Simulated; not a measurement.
# Single-point calculation, with input and output: Si₄C₄Cl

- system: Si₄C₄Cl (slab, 9 atoms in the cell)
- method: DFT, revPBE, plane waves, PAW, PAW set soft_1, spin-polarised

The structure derives from an entry of the Crystallography Open Database. Figures and captions count atoms from 1; the log counts them from 0 in places.

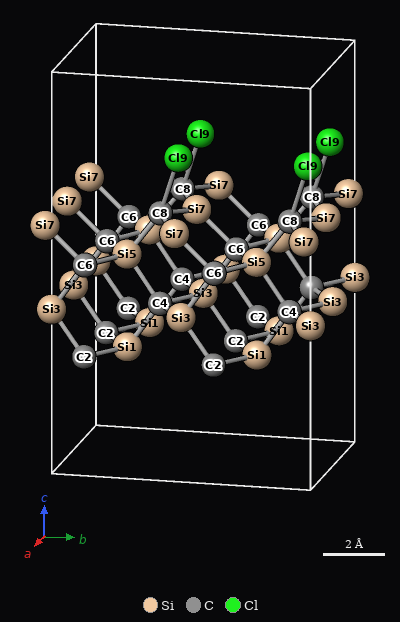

Figure 1. The structure as given in the input (ball-and-stick view of the 2 × 2 repeat of the cell, with the vacuum cut short, seen slightly off an axis; atoms are numbered from 1 in the order of the input).

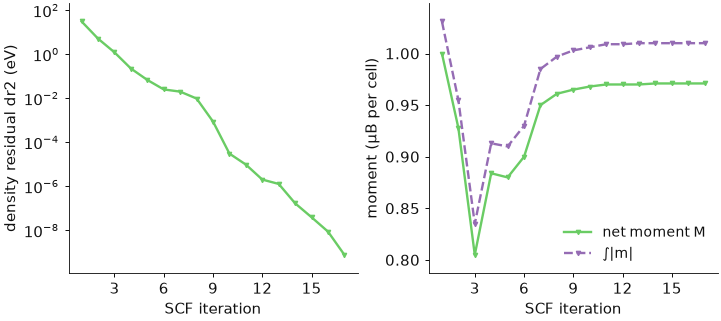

Figure 2. Convergence of the self-consistent field: density residual dr2 and magnetic moment against the SCF iteration. The residual falls at every step. The net moment starts and ends at 1.0 μB per cell.

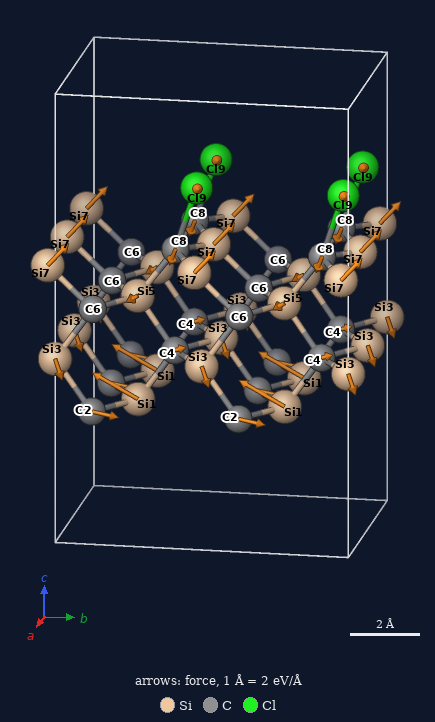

Figure 3. Forces on the atoms as orange arrows (ball-and-stick view of the 2 × 2 repeat of the cell, with the vacuum cut short, seen slightly off an axis; atoms are numbered from 1 in the order of the input). The largest act on Si1 (3.14 eV/Å); Si7 (1.86 eV/Å); C2 (1.67 eV/Å); Si3 (1.40 eV/Å), among others. The geometry is not a stationary point of this energy.

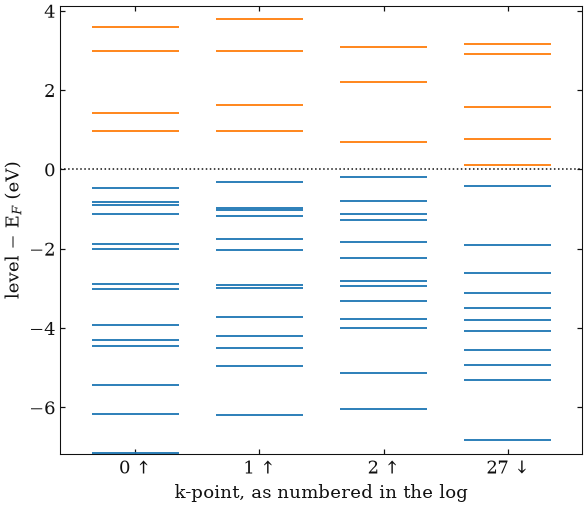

Figure 4. Kohn–Sham levels near the Fermi level (dotted) at the few k-points that the log prints; levels within 0.02 eV of each other stand side by side. The system is metallic on the full mesh.

The input that produced these results follows, with the program's output.

**Input**
```yaml
crystal:
  lattice:
    - [3.0967389898, 0.0, 0.0]
    - [0.0, 4.3794502785, 0.0]
    - [0.0, 0.0, 20.1332077354]
  atoms:
    - { symbol: Si, position: [0.5, 0.5, 0.1986767361] }
    - { symbol: C, position: [0.0, 0.25, 0.1986767361] }
    - { symbol: Si, position: [0.0, 0.0, 0.2755829855] }
    - { symbol: C, position: [0.5, 0.75, 0.2755829855] }
    - { symbol: Si, position: [0.5, 0.4971399429, 0.3554907314] }
    - { symbol: C, position: [0.0, 0.2559422922, 0.3541649494] }
    - { symbol: Si, position: [0.0, 0.9498901297, 0.4168952609] }
    - { symbol: C, position: [0.5, 0.7547377184, 0.4288043837] }
    - { symbol: Cl, position: [0.6666666667, 0.9214043851, 0.5309023293], spin: 1.0 }
kpoints:
  mp_grid: { grid: [9, 6, 1] }
hamiltonian:
  xc: revpbe
  pseudopotentials: { kind: paw, paw: { folder: soft_1 } }
scf:
  occupations: { method: gaussian, width: 0.05 }
  lower_state_search: light
output:
  forces: true
  eigenvalues: true
magnetization:
  spin_polarized: true
efield:
  axis: 3
  dipole_correction: true
  ramp_width: 0.04
accuracy: high
```

Command:
```bash
dft run input.yaml --threads 2 --pin off --max-ram 6144MiB --backend cpu --events-out ev --progress --plain --runs-dir out
```

**The program's output**
```
Engine: dft, aarch64-unknown-linux-gnu
Pseudopotentials: kind: paw
Pseudopotential: Si, paw, valence charge 4, recommended cutoff 420 eV (normal), [file]
Pseudopotential: C, paw, valence charge 4, recommended cutoff 420 eV (normal), [file]
Pseudopotential: Cl, paw, valence charge 7, recommended cutoff 420 eV (normal), [file]
Functional definition: revPBE
  parameter kappa = 1.245
  parameter beta = 0.06672455060314922
  exchange = pbe_x(kappa = kappa, mu = beta*pi^2/3)
  correlation = pbe_c(beta = beta)
Crystal: 9 atoms, lattice volume = 273.047 Å³
Basis set: ecut = 420 eV, 5299 PW (Γ), exchange–correlation on 50×72×320 points (8 copies of the dense FFT grid, shifted against one another)
Bands: 29, of which v1, the nominal top of the filled ones, is band 20 counted from 1 (19 counted from 0)
Symmetry: 1 space group operations
k-points: 28 of 54 (time reversal used)
Non-local potential: Si, projectors of the file, l = 0: 2, l = 1: 2, l = 2: 1
Non-local potential: C, projectors of the file, l = 0: 2, l = 1: 2, l = 2: 1
Non-local potential: Cl, projectors of the file, l = 0: 2, l = 1: 2, l = 2: 1
PAW form: soft (Blöchl's): semilocal exchange-correlation on the pseudo side does not see the compensation charge
PAW frozen core: Si, regenerated for the run's functional, and the local potential with it (the file was generated under x = pbe(κ = 0.804, μ = 0.2195149727645171), c = pbe(β = 0.06672455060314922))
PAW frozen core: C, regenerated for the run's functional, and the local potential with it (the file was generated under x = pbe(κ = 0.804, μ = 0.2195149727645171), c = pbe(β = 0.06672455060314922))
PAW frozen core: Cl, regenerated for the run's functional, and the local potential with it (the file was generated under x = pbe(κ = 0.804, μ = 0.2195149727645171), c = pbe(β = 0.06672455060314922))
PAW one-centre angular grid: Si, 110 points (default); XC on 64 Gauss nodes
PAW one-centre angular grid: C, 110 points (default); XC on 64 Gauss nodes
PAW one-centre angular grid: Cl, 110 points (default); XC on 64 Gauss nodes
Initial density: superposition of atomic densities (neutral atoms: chi_scale 0, normalization atom)
Starting moments: Σ|m| = 1 μB on 1 of 9 sites
Initial wavefunctions: pseudopotential atomic-orbital guess
Functional: x = revpbe(κ = 1.245, μ = 0.2195149727645171), c = pbe(β = 0.06672455060314922)
SCF iter   1: F=—  HF=-4645.726041 eV  |F-HF|=—  |Δ(HF+E_count)|=         —  Δρ=4.39e-2 (↑4.39e-2 ↓4.29e-2)  dr2=3.03e1  dr2_m=1.13e-1  M=1.000 μB ∫|m|=1.031 μB  β_m=0.30  ethr=3.10e-3  p=-0.000 e·Å  D=-1.83e-7 V/Å  ΔV_dip=0.00 eV  dr2_dipole=3.08e-3  V_vac-E_F(+/−)=7.38/7.38 eV  ⟨swp⟩=10.1  Hψ=11867  notcnv=0  defer=42
efield: sawtooth ramp at fractional position 0.8448 (placed from the atoms, in the widest stretch of the axis that holds none; the zero of the levels goes with the place), width 0.0400; the density the first Hamiltonian is built on has a dipole p = -0.000 e·Å; the dipole correction subtracts the counter field D = -1.83e-7 V/Å, which shifts the + side's vacuum level by +0.00 eV against the − side's; the planar-averaged density in the ramp window peaks in size at 3.4e-7 e/Å³
preconditioner: auto → Resta (q_TF=auto, 1.973 Å⁻¹)  ε∞=2.5  [insulator: Δε(μ)=0.283 eV  Ē_g=11.531 eV  σ=0.050 eV  W_gap=1.00  n_scr=30 (ndim 8)  ℏωp=14.0 eV  f_vac=0.501  D(μ)=0.00/eV (n_scr^D=0)  ε∞_Penn≈2.5  vacuum switching on, ρ_ref=9.6e-3 e/Å³]
spin=Collinear: Resta preconditioning applied to the charge; magnetization (m = ρ↑ − ρ↓) channel mixes plain (no charge-response kernel on spin).
SCF iter   2: F=—  HF=-4638.852338 eV  |F-HF|=—  |Δ(HF+E_count)|=    6.87e0  Δρ=2.07e-2 (↑1.96e-2 ↓2.07e-2)  dr2=5.03e0  dr2_m=1.10e-1  M=0.928 μB ∫|m|=0.955 μB  β_m=0.30  ethr=3.10e-3  p=0.007 e·Å  D=4.82e-3 V/Å  ΔV_dip=-0.10 eV  dr2_dipole=1.16e-1  V_vac-E_F(+/−)=6.20/6.29 eV  ⟨swp⟩=4.8  Hψ=4824  notcnv=0  defer=243  κ⁻¹=1.0e0(r=1)
preconditioner: auto → LDOS  [metal: Δε(μ)=0.012 eV  Ē_g=11.075 eV  σ=0.050 eV  W_gap=0.13  n_scr=30 (ndim 8)  ℏωp=14.0 eV  f_vac=0.503  D(μ)=1.46/eV (n_scr^D=6)]
spin=Collinear: LDOS preconditioning applied to the charge; magnetization (m = ρ↑ − ρ↓) channel mixes plain (no charge-response kernel on spin).
SCF iter   3: F=—  HF=-4637.815803 eV  |F-HF|=—  |Δ(HF+E_count)|=    1.04e0  Δρ=1.32e-2 (↑8.81e-3 ↓1.32e-2)  dr2=1.20e0  dr2_m=7.58e-2  M=0.805 μB ∫|m|=0.835 μB  β_m=0.30  ethr=3.10e-3  p=-0.028 e·Å  D=-1.83e-2 V/Å  ΔV_dip=0.37 eV  dr2_dipole=1.26e-1  V_vac-E_F(+/−)=5.59/5.22 eV  ⟨swp⟩=3.2  Hψ=3611  notcnv=0  defer=244  κ⁻¹=2.1e-2(r=2)
SCF iter   4: F=—  HF=-4637.698256 eV  |F-HF|=—  |Δ(HF+E_count)|=   1.18e-1  Δρ=5.53e-3 (↑5.20e-3 ↓5.53e-3)  dr2=2.21e-1  dr2_m=3.02e-2  M=0.884 μB ∫|m|=0.913 μB  β_m=0.30  ethr=3.09e-3  p=-0.074 e·Å  D=-4.88e-2 V/Å  ΔV_dip=0.98 eV  dr2_dipole=4.69e-6  V_vac-E_F(+/−)=6.05/5.07 eV  ⟨swp⟩=2.8  Hψ=2297  notcnv=0  defer=244  κ⁻¹=7.1e-3(r=3)
SCF iter   5: F=—  HF=-4637.689214 eV  |F-HF|=—  |Δ(HF+E_count)|=   9.04e-3  Δρ=3.51e-3 (↑3.22e-3 ↓3.51e-3)  dr2=6.69e-2  dr2_m=1.75e-2  M=0.880 μB ∫|m|=0.910 μB  β_m=0.30  ethr=5.66e-4  p=-0.085 e·Å  D=-5.64e-2 V/Å  ΔV_dip=1.14 eV  dr2_dipole=2.94e-3  V_vac-E_F(+/−)=6.01/4.87 eV  ⟨swp⟩=2.4  Hψ=2622  notcnv=0  defer=254  κ⁻¹=5.1e-4(r=4)
SCF iter   6: F=—  HF=-4637.695865 eV  |F-HF|=—  |Δ(HF+E_count)|=   6.65e-3  Δρ=2.40e-3 (↑2.15e-3 ↓2.40e-3)  dr2=2.48e-2  dr2_m=1.00e-2  M=0.900 μB ∫|m|=0.930 μB  β_m=1.20  ethr=1.71e-4  p=-0.087 e·Å  D=-5.74e-2 V/Å  ΔV_dip=1.16 eV  dr2_dipole=1.03e-3  V_vac-E_F(+/−)=6.02/4.86 eV  ⟨swp⟩=2.2  Hψ=1748  notcnv=0  defer=254
Mixer restart at iter 6: flushing history
spin-set hold released at iteration 6 (site moments contracting): the magnetisation degrees of freedom join the quasi-Newton model from the next iteration; the mixer history was flushed
SCF iter   7: F=—  HF=-4637.709933 eV  |F-HF|=—  |Δ(HF+E_count)|=   1.41e-2  Δρ=1.14e-3 (↑9.01e-4 ↓1.14e-3)  dr2=1.97e-2  dr2_m=4.87e-4  M=0.950 μB ∫|m|=0.985 μB  β_m=0.34  ethr=6.35e-5  p=-0.087 e·Å  D=-5.77e-2 V/Å  ΔV_dip=1.16 eV  dr2_dipole=4.23e-5  V_vac-E_F(+/−)=6.01/4.85 eV  ⟨swp⟩=2.3  Hψ=2481  notcnv=0  defer=254
density mixer auto → msr1: a metal under ldos (density of states about μ 0.71 of a free-electron gas's, 30 screened modes)
SCF iter   8: F=—  HF=-4637.709461 eV  |F-HF|=—  |Δ(HF+E_count)|=   4.72e-4  Δρ=7.47e-4 (↑7.40e-4 ↓7.47e-4)  dr2=9.56e-3  dr2_m=3.15e-4  M=0.961 μB ∫|m|=0.997 μB  β_m=0.67  ethr=5.05e-5  p=-0.088 e·Å  D=-5.86e-2 V/Å  ΔV_dip=1.18 eV  dr2_dipole=3.01e-8  V_vac-E_F(+/−)=6.02/4.84 eV  ⟨swp⟩=1.0  Hψ=1371  notcnv=0  defer=254
SCF iter   9: F=—  HF=-4637.709206 eV  |F-HF|=—  |Δ(HF+E_count)|=   2.54e-4  Δρ=2.23e-4 (↑2.23e-4 ↓2.11e-4)  dr2=8.59e-4  dr2_m=3.90e-5  M=0.965 μB ∫|m|=1.003 μB  β_m=0.61  ethr=2.45e-5  p=-0.089 e·Å  D=-5.90e-2 V/Å  ΔV_dip=1.19 eV  dr2_dipole=4.11e-5  V_vac-E_F(+/−)=6.04/4.85 eV  ⟨swp⟩=2.2  Hψ=2031  notcnv=0  defer=254
SCF iter  10: F=—  HF=-4637.709202 eV  |F-HF|=—  |Δ(HF+E_count)|=   4.87e-6  Δρ=7.46e-5 (↑7.46e-5 ↓7.40e-5)  dr2=3.01e-5  dr2_m=1.06e-5  M=0.968 μB ∫|m|=1.006 μB  β_m=0.72  ethr=2.20e-6  p=-0.090 e·Å  D=-5.98e-2 V/Å  ΔV_dip=1.20 eV  dr2_dipole=9.92e-6  V_vac-E_F(+/−)=6.05/4.85 eV  ⟨swp⟩=2.4  Hψ=2320  notcnv=0  defer=254
SCF iter  11: F=—  HF=-4637.709259 eV  |F-HF|=—  |Δ(HF+E_count)|=   5.74e-5  Δρ=3.07e-5 (↑3.04e-5 ↓3.07e-5)  dr2=9.55e-6  dr2_m=1.84e-6  M=0.970 μB ∫|m|=1.009 μB  β_m=0.71  ethr=7.71e-8  p=-0.090 e·Å  D=-5.98e-2 V/Å  ΔV_dip=1.20 eV  dr2_dipole=1.13e-6  V_vac-E_F(+/−)=6.05/4.84 eV  ⟨swp⟩=2.6  Hψ=3215  notcnv=0  defer=254
SCF iter  12: F=—  HF=-4637.709263 eV  |F-HF|=—  |Δ(HF+E_count)|=   4.06e-6  Δρ=2.09e-5 (↑1.44e-5 ↓2.09e-5)  dr2=1.99e-6  dr2_m=7.17e-7  M=0.970 μB ∫|m|=1.009 μB  β_m=0.85  ethr=2.45e-8  p=-0.090 e·Å  D=-5.99e-2 V/Å  ΔV_dip=1.21 eV  dr2_dipole=8.59e-7  V_vac-E_F(+/−)=6.05/4.84 eV  ⟨swp⟩=2.5  Hψ=2509  notcnv=0  defer=254
SCF iter  13: F=—  HF=-4637.709265 eV  |F-HF|=—  |Δ(HF+E_count)|=   2.39e-6  Δρ=1.13e-5 (↑9.55e-6 ↓1.13e-5)  dr2=1.26e-6  dr2_m=2.04e-7  M=0.970 μB ∫|m|=1.010 μB  β_m=0.84  ethr=5.10e-9  p=-0.090 e·Å  D=-5.98e-2 V/Å  ΔV_dip=1.20 eV  dr2_dipole=5.60e-7  V_vac-E_F(+/−)=6.05/4.84 eV  ⟨swp⟩=2.1  Hψ=2440  notcnv=0  defer=254
SCF iter  14: F=—  HF=-4637.709266 eV  |F-HF|=—  |Δ(HF+E_count)|=   9.72e-7  Δρ=5.00e-6 (↑4.21e-6 ↓5.00e-6)  dr2=1.66e-7  dr2_m=4.26e-8  M=0.971 μB ∫|m|=1.010 μB  β_m=0.89  ethr=3.22e-9  p=-0.090 e·Å  D=-5.98e-2 V/Å  ΔV_dip=1.20 eV  dr2_dipole=6.01e-8  V_vac-E_F(+/−)=6.05/4.84 eV  ⟨swp⟩=2.0  Hψ=2332  notcnv=0  defer=254
SCF iter  15: F=—  HF=-4637.709267 eV  |F-HF|=—  |Δ(HF+E_count)|=   2.31e-7  Δρ=2.91e-6 (↑1.97e-6 ↓2.91e-6)  dr2=3.86e-8  dr2_m=1.07e-8  M=0.971 μB ∫|m|=1.010 μB  β_m=0.89  ethr=2.56e-10  p=-0.090 e·Å  D=-5.98e-2 V/Å  ΔV_dip=1.20 eV  dr2_dipole=2.23e-9  V_vac-E_F(+/−)=6.05/4.85 eV  ⟨swp⟩=20.2  Hψ=12573  notcnv=0
SCF iter  16: F=—  HF=-4637.709267 eV  |F-HF|=—  |Δ(HF+E_count)|=   3.70e-8  Δρ=1.15e-6 (↑1.01e-6 ↓1.15e-6)  dr2=8.61e-9  dr2_m=1.82e-9  M=0.971 μB ∫|m|=1.010 μB  β_m=0.86  ethr=9.90e-11  p=-0.090 e·Å  D=-5.98e-2 V/Å  ΔV_dip=1.20 eV  dr2_dipole=1.17e-10  V_vac-E_F(+/−)=6.05/4.85 eV  ⟨swp⟩=6.6  Hψ=6098  notcnv=0
SCF iter  17: F=-4637.709267 eV  HF=-4637.709267 eV  |F-HF|=4.41e-10  |Δ(HF+E_count)|=   6.49e-9  Δρ=4.13e-7 (↑4.13e-7 ↓3.70e-7)  dr2=7.57e-10  dr2_m=2.80e-10  M=0.971 μB ∫|m|=1.010 μB  ethr=2.21e-11  p=-0.090 e·Å  D=-5.97e-2 V/Å  ΔV_dip=1.20 eV  dr2_dipole=5.62e-12  V_vac-E_F(+/−)=6.05/4.85 eV  ⟨swp⟩=6.0  Hψ=5453  notcnv=0
SCF 1 converged in 17 iterations: F = -4637.709267 eV  dr2 = 7.57e-10
  greatest PAW one-centre occupation: 0.923 electrons in one spin orbital (limit 2), on the Cl atom at site 8 (counted from 0), in its partial waves of l = 0
SCF converged after 17 iterations
Magnetization: 0.9705 μB (19.9853 up, 19.0147 down)
Absolute magnetization: 1.0109 μB (∫|ρ↑−ρ↓|, with the PAW one-centre terms)
Spin contamination: 0.0055 ħ² per cell (⟨S²⟩ above its minimum at these occupations)
Per-site moments (μB) at R_I (Å): [(0.031535828879190285, 0.7822475091326277), (0.054824150265617, 0.7822475091326277), (0.0026040015097085626, 0.7822475091326277), (0.02124350337055891, 0.7822475091326277), (0.015629929196412807, 0.7663383440154424), (0.009448492540296498, 0.7596706812305106), (0.0046800505413442895, 0.7362150174401756), (0.16094595186526922, 0.7362150174401756), (0.23226615022651617, 0.9246326004366151)]
Free energy (F): -4637.709267 eV
Harris-Foulkes:  -4637.709267 eV  (|F-HF|=4.41e-10)
Internal energy: -4637.708115 eV  (E = F + TS)
E sigma→0 (E₀):  -4637.708691 eV
Entropy (-TS):   -0.001152 eV (-0.128 meV/atom)
Fermi energy:    0.151853 eV
Dipole field:    D = -0.059752 V/Å  (p = -0.090163 e·Å, saw-weighted, corrected)
Work function:   Φ+ = 6.0481 eV   Φ− = 4.8451 eV
Levels:          The Fermi level and band energies are counted from a zero that moves with the ramp; work functions are not
--- Per-component energies (eV) ---
  E_band       = -245.538837
  E_kinetic    = 671.313071
  E_local      = -13067.810760  (includes V_loc(G=0)·N_el)
  E_nonlocal   = 209.446808
  E_hartree    = 6260.352756
  E_xc         = -524.704995
  E_vxc        = -542.512551  (∫ρ·V_xc dr)
  E_paw        = -3118.068218  (= ΣΔE_a)
  E_vpaw       = -36.092056  (= ΣTr[D̂ρ^β])
  E_aug_tail   = 0.000325  (compensation charges beyond the density's cutoff)
  E_efield     = 0.002694  (sawtooth field / dipole correction)
  E_vefield    = -0.590070  (∫n·V_field dr)
  E_ewald      = 4931.913887
  E_core_change = -0.153682  (= ΣΔE_core)
  E_smearing   = -0.001152  (= −TS)
  E_closure    = -0.000000  (closes the sum)
  Σ components = -4637.709267   (vs F -4637.709267, Δ=0.00e0)
--- Forces (eV/Å), atoms counted from 1 ---
  atom   1  Si     0.03973210    -2.75592383     1.49875152
  atom   2  C     -0.04144356     1.64052662    -0.31044262
  atom   3  Si     0.00061722     0.44331317    -1.32527845
  atom   4  C      0.00616174     0.71436113     0.23311417
  atom   5  Si    -0.14870647    -0.76331463    -0.50539931
  atom   6  C      0.02425624    -0.31871137     0.06758507
  atom   7  Si    -0.24392184     1.23463795     1.36804966
  atom   8  C     -0.48852628    -0.46945177    -1.15202817
  atom   9  Cl     0.85182719     0.27457370     0.12565138
  max |Σ_I F_I| component: 1.09e-5 eV/Å
--- Band table (eV; the first three rows and the last of 56) ---
  k-point 0 ↑: bands = ["-16.1498", "-15.2549", "-13.7648", "-11.8325", "-10.9614", "-8.3449", "-7.0071", "-6.0240", "-5.2839", "-4.2977", "-4.1390", "-3.7748", "-2.8753", "-2.7352", "-1.8556", "-1.7211", "-0.9834", "-0.7566", "-0.6631", "-0.3220", "1.1317", "1.5649", "3.1336", "3.7395", "4.5024", "5.3579", "5.8329", "5.8979", "6.3477"]
  k-point 1 ↑: bands = ["-16.0446", "-15.1748", "-13.6413", "-12.1596", "-11.4183", "-7.9488", "-7.4089", "-6.0514", "-4.8028", "-4.3559", "-4.0421", "-3.5609", "-2.8369", "-2.7761", "-1.8758", "-1.6083", "-1.0157", "-0.8812", "-0.8192", "-0.1788", "1.1318", "1.7773", "3.1394", "3.9310", "4.6998", "5.4560", "5.6743", "5.8424", "6.4385"]
  k-point 2 ↑: bands = ["-15.8332", "-14.8615", "-13.2999", "-13.1606", "-11.9142", "-8.1425", "-7.3660", "-5.8842", "-4.9863", "-3.8481", "-3.6330", "-3.1585", "-2.7950", "-2.6715", "-2.0950", "-1.6758", "-1.1169", "-0.9674", "-0.6494", "-0.0309", "0.8502", "2.3542", "3.2460", "4.4199", "5.0495", "5.4057", "5.5749", "6.3708", "6.6173"]
  k-point 27 ↓: bands = ["-14.5243", "-13.1750", "-12.2196", "-11.5875", "-10.5131", "-8.4435", "-7.6757", "-7.4688", "-6.6756", "-5.1696", "-4.7834", "-4.4130", "-3.9360", "-3.6359", "-3.3396", "-2.9653", "-2.4640", "-1.7468", "-0.2673", "0.2726", "0.9179", "1.7364", "3.0575", "3.3175", "4.5104", "5.0103", "6.0635", "6.4421", "6.8967"]
```

**Results in brief**

- outcome: converged
- electrons treated: 39
- free energy: −4637.7093 eV
- Fermi energy: 0.152 eV
- gap on the k-point mesh: none (metallic)
- net moment of the cell: 0.97 μB
- integrated absolute moment: 1.01 μB
- largest force (length of the vector): 3.137 eV/Å
- hardware: 2 threads of Arm Neoverse N1, 98 GiB of memory available, shared host
- wall time: 65 s (CPU time 2.1 min)
- peak memory: 0.69 GiB

**Notes**

Settings chosen away from the usual ones: accuracy set to high; scf.lower_state_search set to light; hamiltonian.xc set to revpbe (from pbe); basis.ecutwfc removed.
